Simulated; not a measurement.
Single-point calculation of Al₃Ag₂Bi

Al₃Ag₂Bi (P6/mmm, 24 atoms in the cell), computed with DFT, r2SCAN, plane waves, PAW, no spin polarisation.

The structure derives from a Materials Project entry. Figures and captions count atoms from 1; the log counts them from 0 in places.

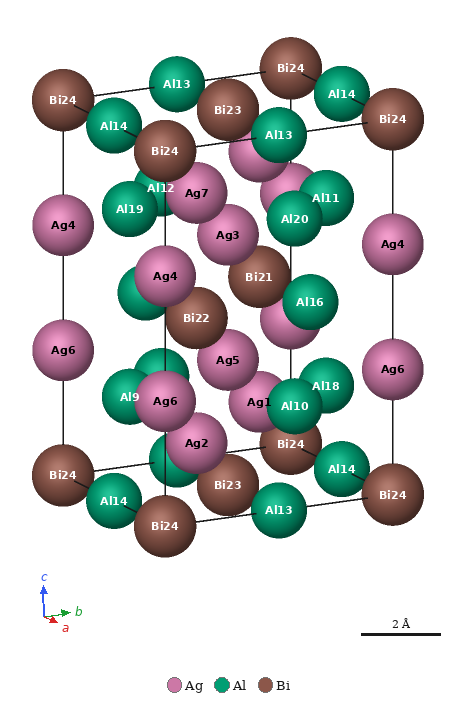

Fig. 1: The structure (spheres-only view of the cell of the calculation, seen slightly off an axis; atoms are numbered from 1 in the order of the input). An atom can appear more than once, as a periodic image.

**Input file**
```yaml
crystal:
  lattice:
    - [2.8079887608, -4.863579195, -4.3710796903]
    - [-2.8079887608, 4.863579195, -4.3710796903]
    - [8.4239662724, 4.8635792009, 0.0]
  atoms:
    - { symbol: Ag, position: [0.25, 0.75, 0.1666666667] }
    - { symbol: Ag, position: [0.75, 0.25, 0.1666666667] }
    - { symbol: Ag, position: [0.5, 0.5, 0.6666666667] }
    - { symbol: Ag, position: [0.0, 0.0, 0.6666666667] }
    - { symbol: Ag, position: [0.5, 0.5, 0.3333333333] }
    - { symbol: Ag, position: [0.0, 1.0, 0.3333333333] }
    - { symbol: Ag, position: [0.75, 0.25, 0.8333333333] }
    - { symbol: Ag, position: [0.25, 0.75, 0.8333333333] }
    - { symbol: Al, position: [0.375, 0.125, 0.25] }
    - { symbol: Al, position: [0.875, 0.625, 0.25] }
    - { symbol: Al, position: [0.625, 0.875, 0.75] }
    - { symbol: Al, position: [0.125, 0.375, 0.75] }
    - { symbol: Al, position: [0.0, 0.5, 0.0] }
    - { symbol: Al, position: [0.5, 0.0, 0.0] }
    - { symbol: Al, position: [0.25, 0.25, 0.5] }
    - { symbol: Al, position: [0.75, 0.75, 0.5] }
    - { symbol: Al, position: [0.125, 0.375, 0.25] }
    - { symbol: Al, position: [0.625, 0.875, 0.25] }
    - { symbol: Al, position: [0.375, 0.125, 0.75] }
    - { symbol: Al, position: [0.875, 0.625, 0.75] }
    - { symbol: Bi, position: [0.25, 0.75, 0.5] }
    - { symbol: Bi, position: [0.75, 0.25, 0.5] }
    - { symbol: Bi, position: [0.5, 0.5, 0.0] }
    - { symbol: Bi, position: [0.0, 0.0, 0.0] }
kpoints:
  mp_grid: { grid: [4, 4, 2] }
hamiltonian:
  xc: r2scan
scf:
  occupations: { method: gaussian, width: 0.05 }
output:
  forces: true
  eigenvalues: true
  stress: true
accuracy: low
```

Command:
```bash
dft run input.yaml --threads 8 --pin off --max-ram 14336MiB --backend cpu --events-out ev --progress --plain --runs-dir out
```

**Log**
```
settings of this run that can trade accuracy for cost: accuracy: low. Do not mix this run's numbers with those of runs without the same settings; the input reference describes each key
Engine: dft, aarch64-unknown-linux-gnu
Pseudopotentials: kind: paw
Pseudopotential: Ag, paw, valence charge 19, recommended cutoff 500 eV (meta_gga), Ag.paw
Pseudopotential: Al, paw, valence charge 3, recommended cutoff 500 eV (meta_gga), Al.paw
Pseudopotential: Bi, paw, valence charge 15, recommended cutoff 500 eV (meta_gga), Bi.paw
Functional definition: r2SCAN
  parameter k0 = 0.174
  parameter k1 = 0.065
  parameter a1 = 4.9479
  exchange = r2scan_x(k0 = k0, k1 = k1, a1 = a1)
  correlation = r2scan_c
Crystal: 24 atoms, lattice volume = 477.562 Å³
Basis set: ecut = 500 eV, 12061 PW (Γ), exchange–correlation on 162×162×216 points (27 copies of the dense FFT grid, shifted against one another)
Bands: 149, of which v1, the nominal top of the filled ones, is band 124 counted from 1 (123 counted from 0)
Symmetry: 32 space group operations
Space group: P6/mmm (ITA 191), of the structure as read, at distance tolerance 7.8e-5 Å
k-points: 14 of 32
Non-local potential: Ag, projectors of the file, l = 0: 3, l = 1: 2, l = 2: 2, l = 3: 1
Non-local potential: Al, projectors of the file, l = 0: 2, l = 1: 2, l = 2: 1
Non-local potential: Bi, projectors of the file, l = 0: 2, l = 1: 2, l = 2: 2, l = 3: 2
PAW form: soft (Blöchl's): semilocal exchange-correlation on the pseudo side does not see the compensation charge
PAW frozen core: Ag, regenerated for the run's functional (the file was generated under x = pbe(κ = 0.804, μ = 0.2195149727645171), c = pbe(β = 0.06672455060314922))
PAW frozen core: Al, regenerated for the run's functional (the file was generated under x = pbe(κ = 0.804, μ = 0.2195149727645171), c = pbe(β = 0.06672455060314922))
PAW frozen core: Bi, regenerated for the run's functional (the file was generated under x = pbe(κ = 0.804, μ = 0.2195149727645171), c = pbe(β = 0.06672455060314922))
PAW one-centre angular grid: Ag, 590 points (default); XC on 160 Gauss nodes
PAW one-centre angular grid: Al, 302 points (default); XC on 160 Gauss nodes
PAW one-centre angular grid: Bi, 590 points (default); XC on 160 Gauss nodes
Initial density: superposition of atomic densities (neutral atoms: chi_scale 0, normalization atom), corrected by the library's trained network
Initial wavefunctions: pseudopotential atomic-orbital guess
Functional: x = r2scan, c = r2scan; τ floored in thin density (d = 2e-4 eV/Å³)
SCF iter   1: F=—  HF=-116955.099634 eV  |F-HF|=—  |Δ(HF+E_count)|=         —  Δρ=5.17e-3  dr2=1.35e-1  dr2_τ=5.47e-2  ethr=1.77e-3  ⟨swp⟩=6.4  Hψ=8444  notcnv=0  defer=54
preconditioner: auto → Resta (q_TF=auto, 2.446 Å⁻¹)  ε∞=7.7  [insulator: Δε(μ)=0.124 eV  Ē_g=7.892 eV  σ=0.050 eV  W_gap=0.65  n_scr=120 (ndim 8)  ℏωp=20.4 eV  f_vac=0.000  D(μ)=8.74/eV (n_scr^D=40)  ε∞_Penn≈7.7]
SCF iter   2: F=—  HF=-116955.196697 eV  |F-HF|=—  |Δ(HF+E_count)|=   9.71e-2  Δρ=3.02e-3  dr2=3.13e-2  dr2_τ=2.53e-3  ethr=5.44e-5  ⟨swp⟩=2.1  Hψ=3489  notcnv=0  defer=253
SCF iter   3: F=—  HF=-116955.198164 eV  |F-HF|=—  |Δ(HF+E_count)|=   1.47e-3  Δρ=1.10e-3  dr2=6.54e-3  dr2_τ=1.82e-4  ethr=1.26e-5  ⟨swp⟩=2.0  Hψ=2829  notcnv=0  defer=183
automatic band count: iteration 3 solves 144 bands in place of 149: the levels show a gap, and the empty bands left out lie too high to hold charge; the band table lists the bands solved (type scf.n_extra_bands for more)
SCF iter   4: F=—  HF=-116955.197874 eV  |F-HF|=—  |Δ(HF+E_count)|=   2.89e-4  Δρ=2.96e-4  dr2=5.98e-4  dr2_τ=1.02e-5  ethr=2.64e-6  ⟨swp⟩=2.0  Hψ=2841  notcnv=0  defer=183
SCF iter   5: F=—  HF=-116955.197954 eV  |F-HF|=—  |Δ(HF+E_count)|=   7.96e-5  Δρ=7.78e-5  dr2=3.86e-5  dr2_τ=1.29e-6  ethr=2.41e-7  ⟨swp⟩=2.0  Hψ=2844  notcnv=0  defer=183
SCF iter   6: F=—  HF=-116955.198466 eV  |F-HF|=—  |Δ(HF+E_count)|=   5.12e-4  Δρ=1.88e-5  dr2=1.50e-6  dr2_τ=4.12e-8  ethr=1.56e-8  ⟨swp⟩=2.0  Hψ=3124  notcnv=0  defer=183
SCF iter   7: F=-116955.198469 eV  HF=-116955.198469 eV  |F-HF|=1.12e-7  |Δ(HF+E_count)|=   2.99e-6  Δρ=4.32e-6  dr2=7.92e-8  dr2_τ=2.33e-9  ethr=4.03e-11  ⟨swp⟩=10.1  Hψ=10656  notcnv=0
SCF 1 converged in 7 iterations: F = -116955.198469 eV  dr2 = 7.92e-8
  greatest PAW one-centre occupation: 1.000 electrons in one spin orbital (limit 2), on the Ag atom at site 7 (counted from 0), in its partial waves of l = 0
```

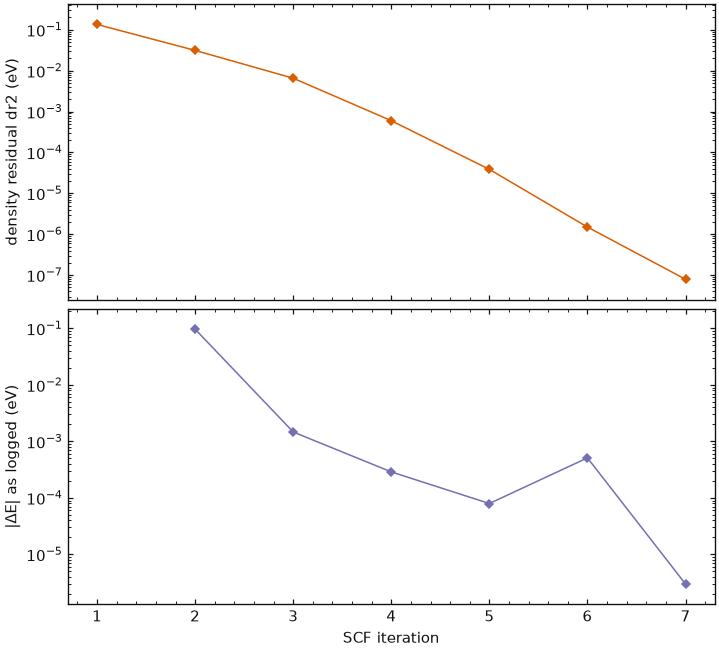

Fig. 2: Convergence of the self-consistent field: density residual dr2 and size of the energy change against the SCF iteration. The residual falls at every step.

```
SCF converged after 7 iterations
Free energy (F): -116955.198469 eV
Harris-Foulkes:  -116955.198469 eV  (|F-HF|=1.12e-7)
Internal energy: -116955.187823 eV  (E = F + TS)
E sigma→0 (E₀):  -116955.193146 eV
Entropy (-TS):   -0.010646 eV (-0.444 meV/atom)
Fermi energy:    11.667323 eV
--- Per-component energies (eV) ---
  E_band       = -3234.345238
  E_kinetic    = 5687.246155
  E_local      = -33408.318170  (includes V_loc(G=0)·N_el)
  E_nonlocal   = 3000.682284
  E_hartree    = 14499.282486
  E_xc         = -2430.282428
  E_vxc        = -3109.083832  (∫ρ·V_xc dr)
  E_paw        = -79795.190406  (= ΣΔE_a)
  E_vpaw       = -4617.788726  (= ΣTr[D̂ρ^β])
  E_aug_tail   = -0.000655  (compensation charges beyond the density's cutoff)
  E_vtau       = 214.333823  (kinetic-family band-sum trace: ∫τ·v_τ [+ j·A + Jᵃ·Aᵃ] dr)
  E_ewald      = -24507.313497
  E_core_change = -1.293594  (= ΣΔE_core)
  E_smearing   = -0.010646  (= −TS)
  E_closure    = 0.000000  (closes the sum)
  Σ components = -116955.198469   (vs F -116955.198469, Δ=0.00e0)
--- Forces (eV/Å), atoms counted from 1 ---
  atom   1  Ag     0.00414985     0.00239592     0.00000000
  atom   2  Ag     0.00414985     0.00239592     0.00000000
  atom   3  Ag     0.00414985     0.00239592     0.00000000
  atom   4  Ag     0.00414985     0.00239592     0.00000000
  atom   5  Ag    -0.00414985    -0.00239592     0.00000000
  atom   6  Ag    -0.00414985    -0.00239592     0.00000000
  atom   7  Ag    -0.00414985    -0.00239592     0.00000000
  atom   8  Ag    -0.00414985    -0.00239592     0.00000000
  atom   9  Al     0.00000000     0.00000000    -0.00000000
  atom  10  Al     0.00000000     0.00000000    -0.00000000
  atom  11  Al     0.00000000     0.00000000     0.00000000
  atom  12  Al     0.00000000     0.00000000     0.00000000
  atom  13  Al     0.00000000     0.00000000     0.00000000
  atom  14  Al     0.00000000     0.00000000     0.00000000
  atom  15  Al     0.00000000    -0.00000000     0.00000000
  atom  16  Al    -0.00000000     0.00000000     0.00000000
  atom  17  Al     0.00000000     0.00000000     0.00000000
  atom  18  Al     0.00000000     0.00000000     0.00000000
  atom  19  Al     0.00000000     0.00000000     0.00000000
  atom  20  Al     0.00000000     0.00000000     0.00000000
  atom  21  Bi     0.00000000    -0.00000000    -0.00000000
  atom  22  Bi    -0.00000000     0.00000000    -0.00000000
  atom  23  Bi     0.00000000     0.00000000     0.00000000
  atom  24  Bi     0.00000000     0.00000000     0.00000000
  max |Σ_I F_I| component: 1.30e-18 eV/Å
--- Stress (GPa, compression-positive) ---
        0.344686       0.001439       0.000000
        0.001439       0.343025       0.000000
       -0.000000      -0.000000      -0.397969
  P = ⅓ Tr σ = 0.0966 GPa (0.966 kbar)
--- Band table (eV; the first three rows and the last of 14) ---
  k-point 0: bands = ["-84.2671", "-84.2666", "-84.2666", "-84.2666", "-84.2661", "-84.2661", "-84.2661", "-84.2656", "-46.9456", "-46.9452", "-46.9452", "-46.9447", "-46.9441", "-46.9441", "-46.9438", "-46.9429", "-46.8285", "-46.8285", "-46.8283", "-46.8256", "-46.8247", "-46.8241", "-46.8211", "-46.8211", "-46.8173", "-46.8152", "-46.8152", "-46.8131", "-46.8108", "-46.8108", "-46.8096", "-46.8087", "-12.6253", "-12.6243", "-12.6238", "-12.6238", "-12.6236", "-12.6236", "-12.6234", "-12.6230", "-12.5381", "-12.5381", "-12.5334", "-12.5332", "-12.5295", "-12.5295", "-12.5245", "-12.5244", "-12.5159", "-12.5151", "-12.5017", "-12.5017", "-0.9997", "-0.4599", "0.0201", "0.0201", "2.1635", "2.8021", "3.4915", "3.5018", "3.5018", "4.2112", "4.2112", "4.2500", "4.2500", "4.4245", "5.0240", "5.0240", "5.1044", "5.1194", "5.1711", "5.1716", "5.1770", "5.2268", "5.2274", "5.2590", "5.2987", "5.4484", "5.4484", "5.4697", "5.4736", "5.4741", "5.4741", "5.5709", "5.5732", "5.5732", "5.6524", "5.6524", "5.7210", "5.7210", "5.7543", "5.7582", "5.7847", "5.7847", "5.8324", "6.0970", "6.1019", "6.1737", "6.1737", "6.2060", "6.2333", "6.2333", "6.3428", "6.4823", "6.4823", "6.9190", "6.9190", "7.0633", "7.7330", "7.7330", "8.4270", "8.4380", "8.6137", "8.7118", "8.8066", "8.8126", "10.0322", "10.7910", "10.8374", "10.8398", "10.8398", "11.3363", "11.3363", "11.7911", "11.8729", "11.8729", "12.2023", "12.2035", "12.2035", "13.0079", "13.0427", "13.0659", "13.6367", "13.7545", "13.8303", "14.2549", "14.2549", "14.5852", "14.5887", "14.6561", "14.6561", "14.7960", "15.1461", "15.1544"]
  k-point 1: bands = ["-84.2669", "-84.2669", "-84.2666", "-84.2666", "-84.2661", "-84.2661", "-84.2658", "-84.2658", "-46.9453", "-46.9453", "-46.9452", "-46.9452", "-46.9441", "-46.9441", "-46.9432", "-46.9432", "-46.8284", "-46.8284", "-46.8266", "-46.8266", "-46.8252", "-46.8252", "-46.8216", "-46.8216", "-46.8148", "-46.8148", "-46.8145", "-46.8145", "-46.8111", "-46.8111", "-46.8091", "-46.8091", "-12.6248", "-12.6248", "-12.6243", "-12.6243", "-12.6232", "-12.6232", "-12.6231", "-12.6231", "-12.5381", "-12.5381", "-12.5333", "-12.5333", "-12.5295", "-12.5295", "-12.5245", "-12.5245", "-12.5155", "-12.5155", "-12.5017", "-12.5017", "-0.7619", "-0.7619", "0.0242", "0.0242", "2.5085", "2.5085", "3.6992", "3.6992", "3.7758", "3.7758", "3.9790", "3.9790", "4.4636", "4.4636", "4.9688", "4.9688", "5.0218", "5.0218", "5.1386", "5.1386", "5.1859", "5.1859", "5.2639", "5.2639", "5.3150", "5.3150", "5.3522", "5.3522", "5.4417", "5.4417", "5.5661", "5.5661", "5.6012", "5.6012", "5.6334", "5.6334", "5.6521", "5.6521", "5.6917", "5.6917", "5.7974", "5.7974", "5.8512", "5.8512", "6.2035", "6.2035", "6.2305", "6.2305", "6.5054", "6.5054", "6.5059", "6.5059", "7.0259", "7.0259", "7.1337", "7.1337", "7.9922", "7.9922", "8.1401", "8.1401", "8.7509", "8.7509", "9.2195", "9.2195", "9.2608", "9.2608", "10.0495", "10.0495", "10.6793", "10.6793", "11.4075", "11.4075", "12.7294", "12.7294", "12.8711", "12.8711", "13.0665", "13.0665", "13.7041", "13.7041", "14.0719", "14.0719", "14.3269", "14.3269", "14.3599", "14.3599", "14.3681", "14.3681", "14.4886", "14.4886", "15.0559", "15.0559"]
  k-point 2: bands = ["-84.2671", "-84.2668", "-84.2666", "-84.2664", "-84.2663", "-84.2661", "-84.2659", "-84.2656", "-46.9457", "-46.9455", "-46.9447", "-46.9447", "-46.9445", "-46.9439", "-46.9437", "-46.9430", "-46.8286", "-46.8284", "-46.8283", "-46.8266", "-46.8245", "-46.8226", "-46.8225", "-46.8197", "-46.8177", "-46.8176", "-46.8129", "-46.8129", "-46.8117", "-46.8100", "-46.8100", "-46.8088", "-12.6251", "-12.6242", "-12.6241", "-12.6237", "-12.6236", "-12.6235", "-12.6234", "-12.6231", "-12.5375", "-12.5373", "-12.5341", "-12.5339", "-12.5287", "-12.5287", "-12.5253", "-12.5251", "-12.5138", "-12.5131", "-12.5039", "-12.5036", "-0.8648", "-0.3820", "-0.1544", "-0.0240", "2.3735", "2.7700", "3.0463", "3.4137", "3.5732", "3.7658", "4.1904", "4.3249", "4.4377", "4.4557", "4.8921", "5.0067", "5.0391", "5.0812", "5.1548", "5.1640", "5.1714", "5.2654", "5.2689", "5.2879", "5.3391", "5.3491", "5.3551", "5.3870", "5.4043", "5.4108", "5.4178", "5.4205", "5.5081", "5.5179", "5.5322", "5.5451", "5.6866", "5.6900", "5.7420", "5.7695", "5.8246", "5.9456", "6.0282", "6.0612", "6.0625", "6.0801", "6.1385", "6.2161", "6.3749", "6.4009", "6.7392", "6.8583", "6.8701", "7.0625", "7.5306", "7.7151", "7.7608", "7.9749", "8.0941", "8.2566", "8.3897", "8.8123", "9.5412", "9.5569", "9.6582", "9.7511", "9.8814", "10.5788", "10.6921", "10.9778", "11.5091", "12.0376", "12.0501", "12.0685", "12.0822", "12.2438", "12.4529", "13.1807", "13.2794", "13.3277", "13.4030", "13.4999", "13.5309", "13.6380", "13.7581", "14.0262", "14.0774", "14.1334", "14.1573", "14.5493", "14.8214", "15.2638"]
  k-point 13: bands = ["-84.2669", "-84.2669", "-84.2666", "-84.2666", "-84.2661", "-84.2661", "-84.2658", "-84.2658", "-46.9458", "-46.9458", "-46.9447", "-46.9447", "-46.9438", "-46.9438", "-46.9435", "-46.9435", "-46.8284", "-46.8284", "-46.8265", "-46.8265", "-46.8251", "-46.8251", "-46.8217", "-46.8217", "-46.8148", "-46.8148", "-46.8145", "-46.8145", "-46.8111", "-46.8111", "-46.8091", "-46.8091", "-12.6248", "-12.6248", "-12.6242", "-12.6242", "-12.6235", "-12.6235", "-12.6227", "-12.6227", "-12.5380", "-12.5380", "-12.5333", "-12.5333", "-12.5291", "-12.5291", "-12.5246", "-12.5246", "-12.5151", "-12.5151", "-12.5022", "-12.5022", "-0.4589", "-0.4589", "-0.1170", "-0.1170", "2.1558", "2.1558", "2.9570", "2.9570", "3.4995", "3.4995", "4.4463", "4.4463", "4.5606", "4.5606", "5.0246", "5.0246", "5.1005", "5.1005", "5.1179", "5.1179", "5.1765", "5.1765", "5.2573", "5.2573", "5.3033", "5.3033", "5.3634", "5.3634", "5.5062", "5.5062", "5.5723", "5.5723", "5.5989", "5.5989", "5.6151", "5.6151", "5.6237", "5.6237", "5.7095", "5.7095", "5.8293", "5.8293", "5.8961", "5.8961", "6.1003", "6.1003", "6.2053", "6.2053", "6.3450", "6.3450", "6.8494", "6.8494", "6.9829", "6.9829", "7.0652", "7.0652", "8.6006", "8.6006", "8.9728", "8.9728", "9.0026", "9.0026", "10.0235", "10.0235", "10.2828", "10.2828", "10.7834", "10.7834", "10.8425", "10.8425", "11.7915", "11.7915", "11.9985", "11.9985", "12.0655", "12.0655", "12.5834", "12.5834", "13.0003", "13.0003", "13.0487", "13.0487", "13.0636", "13.0636", "13.2005", "13.2005", "13.6376", "13.6376", "13.6715", "13.6715", "13.8317", "13.8317"]
settings of this run that can trade accuracy for cost: accuracy: low. Do not mix this run's numbers with those of runs without the same settings; the input reference describes each key
```

**Key numbers**

| quantity | value |
| --- | --- |
| outcome | converged |
| space group (tolerance 0.01 Å) | P6/mmm (191) |
| electrons treated | 248 |
| free energy | −116955.1985 eV |
| Fermi energy | 11.667 eV |
| gap on the k-point mesh | none (metallic) |
| pressure | 0.10 GPa |
| largest force (length of the vector) | 0.005 eV/Å |
| hardware | 8 threads of Arm Neoverse V2, 24 GiB of memory available, shared host |
| wall time | 15 s (CPU time 1.8 min) |
| peak memory | 4.2 GiB |

**Notes**

Settings chosen away from the usual ones: accuracy set to low; basis.ecutwfc removed. These settings are looser than, or depart from, a standard set-up, so the numbers are not reference values for this system. The input asks for low accuracy. Spin–orbit coupling is left out, which matters for Bi.
